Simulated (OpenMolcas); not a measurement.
## Multiconfigurational calculation for V³⁺

- system: V³⁺, among 4 point charges of −1.2 e at 2.14 Å, tetrahedron (Td), whose field is part of the energies.
- method: state-averaged SS-CASPT2, IPEA shift 0.25, imaginary shift 0.1 hartree, closed shells 3s 3p correlated, active space 2 electrons in the shell 3d, basis ANO-RCC-VDZP, DKH2 scalar Hamiltonian, spin-orbit coupling by RASSI with atomic mean-field integrals (OpenMolcas)

## Input
```
&GATEWAY
Coord
1

V 0.0 0.0 0.0
Basis=ANO-RCC-VDZP
Group=NoSym
NoMove
AngMom=0.0 0.0 0.0
AMFI
XField
4 Angstrom 0
1.235530 1.235530 1.235530 -1.200000
1.235530 -1.235530 -1.235530 -1.200000
-1.235530 1.235530 -1.235530 -1.200000
-1.235530 -1.235530 1.235530 -1.200000
&SEWARD
&RASSCF
FileOrb=start.orb
Symmetry=1
Spin=3
nActEl=2 0 0
Inactive=9
Ras2=5
CIRoot=10 10 1
SDav=10
CIMx=300
Iter=120 100
PrWF=0.3
OrbListing=Nothing
MaxOrb=0
>>> COPY $Project.JobIph JOB001
&RASSCF
FileOrb=start.orb
Symmetry=1
Spin=1
nActEl=2 0 0
Inactive=9
Ras2=5
CIRoot=15 15 1
SDav=15
CIMx=300
Iter=120 100
PrWF=0.3
OrbListing=Nothing
MaxOrb=0
>>> COPY $Project.JobIph JOB002
&RASSI
NrOfJobIphs=2 10 15
1 2 3 4 5 6 7 8 9 10
1 2 3 4 5 6 7 8 9 10 11 12 13 14 15
IphNames
JOB001
JOB002
EJob
SpinOrbit
DIPRint=1.0
SOCoupling=1000.0
Subsets=2
Property=9
'ANGMOM' 1 'ANGMOM' 2 'ANGMOM' 3 'MLTPL  1' 1 'MLTPL  1' 2 'MLTPL  1' 3
'AMFI' 1 'AMFI' 2 'AMFI' 3
SOProperty=3
'ANGMOM' 1 'ANGMOM' 2 'ANGMOM' 3
>>> COPY JOB001 $Project.JobIph
&CASPT2
Multistate=10 1 2 3 4 5 6 7 8 9 10
NoMult
Frozen=5
IPEA=0.25
Imaginary=0.1
MaxIter=60
WThr=0.0 0.3 0.05
PrWF=0.5
NoMix
>>> COPY JOB002 $Project.JobIph
&CASPT2
Multistate=15 1 2 3 4 5 6 7 8 9 10 11 12 13 14 15
NoMult
Frozen=5
IPEA=0.25
Imaginary=0.1
MaxIter=60
WThr=0.0 0.3 0.05
PrWF=0.5
NoMix
```

The file start.orb holds starting orbitals from an earlier step. A driver script formed the levels outside the program, from RASSI's spin-orbit matrix and the CASPT2 energies (for multi-state variants, the effective Hamiltonian), averaged over the components of each term or state. The log and the time are those of the CASPT2 step.

## Output (extracts)
```
--- CASPT2 ---
Orbital specifications:
      -----------------------

      Symmetry species                           1
                                                 a
      Frozen orbitals                            5
      Inactive orbitals                          4
      Active orbitals                            5
      Secondary orbitals                        20
      Deleted orbitals                           0
      Number of basis functions                 34
Type of calculation                        SS-CASPT2
      Fock operator                              state-specific
      IPEA shift                                 0.25
      Real shift                                 0.00
      Imaginary shift                            0.10
      The input orbitals will be transformed to quasi-canonical
Reference energy:        -949.9463523025
      E2 (Non-variational):      -0.2070294655
      Shift correction:          -0.0000744203
      E2 (Variational):          -0.2071038858
      Total energy:            -950.1534561883
      Residual norm:              0.0000000860
      Reference weight:           0.96365
      Contributions to the CASPT2 correlation energy
      Active & Virtual Only:         -0.0030817480
      One Inactive Excited:          -0.0700044516
      Two Inactive Excited:          -0.1339432659
Reference energy:        -949.9417302307
      E2 (Non-variational):      -0.2070667739
      Shift correction:          -0.0000753702
      E2 (Variational):          -0.2071421441
      Total energy:            -950.1488723748
      Residual norm:              0.0000001619
      Reference weight:           0.96355
      Contributions to the CASPT2 correlation energy
      Active & Virtual Only:         -0.0031997743
      One Inactive Excited:          -0.0699879885
      Two Inactive Excited:          -0.1338790111
::    CASPT2 Root  1     Total energy:   -950.15345619
::    CASPT2 Root  2     Total energy:   -950.14887237
::    CASPT2 Root  3     Total energy:   -950.15097727
::    CASPT2 Root  4     Total energy:   -950.15093800
::    CASPT2 Root  5     Total energy:   -950.14689867
::    CASPT2 Root  6     Total energy:   -950.14739617
::    CASPT2 Root  7     Total energy:   -950.14673410
::    CASPT2 Root  8     Total energy:   -950.08759766
::    CASPT2 Root  9     Total energy:   -950.08744675
::    CASPT2 Root 10     Total energy:   -950.08752977
--- CASPT2 ---
Orbital specifications:
      -----------------------

      Symmetry species                           1
                                                 a
      Frozen orbitals                            5
      Inactive orbitals                          4
      Active orbitals                            5
      Secondary orbitals                        20
      Deleted orbitals                           0
      Number of basis functions                 34
Type of calculation                        SS-CASPT2
      Fock operator                              state-specific
      IPEA shift                                 0.25
      Real shift                                 0.00
      Imaginary shift                            0.10
      The input orbitals will be transformed to quasi-canonical
Reference energy:        -949.8811559373
      E2 (Non-variational):      -0.2212670214
      Shift correction:          -0.0000999287
      E2 (Variational):          -0.2213669501
      Total energy:            -950.1025228874
      Residual norm:              0.0000004376
      Reference weight:           0.95878
      Contributions to the CASPT2 correlation energy
      Active & Virtual Only:         -0.0083280392
      One Inactive Excited:          -0.0709937511
      Two Inactive Excited:          -0.1419452310
Reference energy:        -949.8811559373
      E2 (Non-variational):      -0.2212589335
      Shift correction:          -0.0000999206
      E2 (Variational):          -0.2213588541
      Total energy:            -950.1025147914
      Residual norm:              0.0000004387
      Reference weight:           0.95879
      Contributions to the CASPT2 correlation energy
      Active & Virtual Only:         -0.0083280464
      One Inactive Excited:          -0.0709937708
      Two Inactive Excited:          -0.1419371163
::    CASPT2 Root  1     Total energy:   -950.10252289
::    CASPT2 Root  2     Total energy:   -950.10251479
::    CASPT2 Root  3     Total energy:   -950.09946751
::    CASPT2 Root  4     Total energy:   -950.09977990
::    CASPT2 Root  5     Total energy:   -950.09976523
::    CASPT2 Root  6     Total energy:   -950.06588609
::    CASPT2 Root  7     Total energy:   -950.06243463
::    CASPT2 Root  8     Total energy:   -950.06368678
::    CASPT2 Root  9     Total energy:   -950.06399737
::    CASPT2 Root 10     Total energy:   -950.06242953
::    CASPT2 Root 11     Total energy:   -950.06242278
::    CASPT2 Root 12     Total energy:   -950.06054651
::    CASPT2 Root 13     Total energy:   -950.06127917
::    CASPT2 Root 14     Total energy:   -950.06060281
::    CASPT2 Root 15     Total energy:   -949.94799324
```

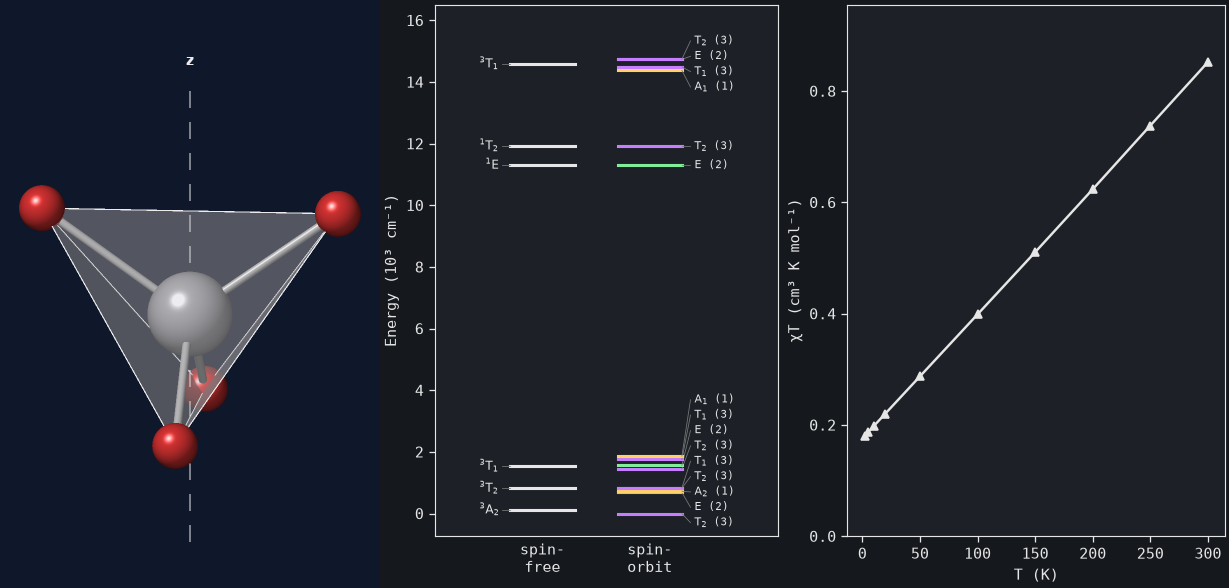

Figure 1. V³⁺ (3d²) among 4 point charges of −1.2 e at 2.14 Å, arranged as: tetrahedron (Td), with its levels and susceptibility. Labels give the representation in O, Td, D4 or D3 as the site allows (double group for half-integer spin) where it could be assigned and, in brackets, the degeneracy; spin-free states, where drawn, share the zero of the spin-orbit levels. Powder susceptibility by Van Vleck's formula. The ground level is T₂, 3-fold degenerate, 100 % from states of spin multiplicity 3. The next level lies at 687 cm⁻¹ (E). The lowest spin-free state is ³A₂, from the free-ion F term; of the same spin there follow at 701 cm⁻¹ (³T₂), 1,410 cm⁻¹ (³T₁) and 14,500 cm⁻¹ (³T₁) above it. χT is 0.180 cm³ K mol⁻¹ at 2 K and 0.852 at 300 K, an effective moment of 2.61 μB.

## Results in brief

- outcome: converged; degenerate states are split by up to 462 cm⁻¹
- energy of the lowest spin-free term: −950.15346 hartree
- energy of the lowest spin-orbit level: −950.15405 hartree
- CASPT2 correlation energy: −0.2071 hartree
- largest spread among components of a term: 462.0 cm⁻¹
- lowest reference weight: 0.950
- hardware: 1 CPU thread, shared host
- wall time: 1.3 s

## Remarks

The components of ³T2, which symmetry makes degenerate, are split by 462 cm⁻¹ in CASPT2, and those of 4 more by over 50 cm⁻¹. This is an artefact; the levels of such states rest on averages and are uncertain by about as much. Caveats: point charges lack covalency, field too small at true ligand charges.
